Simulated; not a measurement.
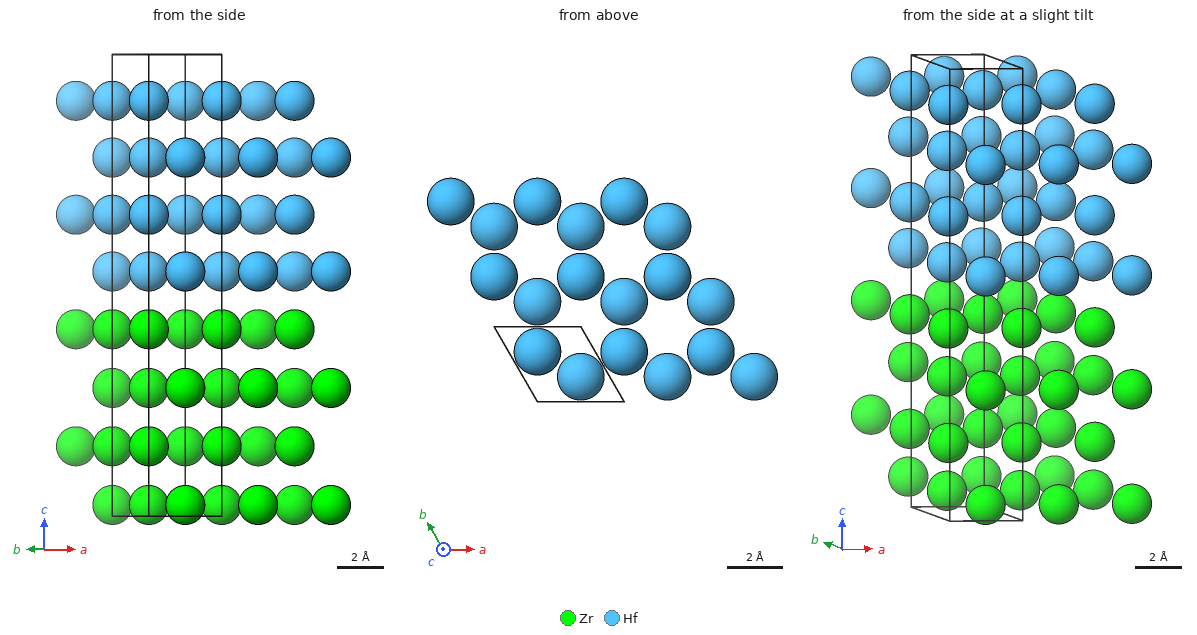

A spheres-only picture of a periodic stack of two materials, seen from the side, from above and from the side at a slight tilt; the box is the simulation cell in a reduced setting, and 3×3 cells are drawn in the plane (a layer on the cell's face shows at both ends).

**What are the two materials, and along which planes are they stacked?**

Zr (0 0 1) (P6_3/mmc, 4 atoms) and Hf (0 0 1) (P6_3/mmc, 4 atoms).

**Give the in-plane cell and the period of the stack.**

The in-plane vectors are 3.18 and 3.18 Å long, those of Zr, to which Hf is strained; the stack repeats after 20.2 Å.

The atoms and the stacking vector were relaxed with the program, DFT PBEsol, scalar-relativistic, plane waves, PAW, the in-plane cell held. The two parents, named as they started, are listed structures, not always the stable forms, and thin layers can change their stacking on relaxation.

Timing: the PBEsol cell relaxation behind this (8 atoms in its input) took 2.6 min (wall time) on one thread (processor not recorded). The program was a development build.
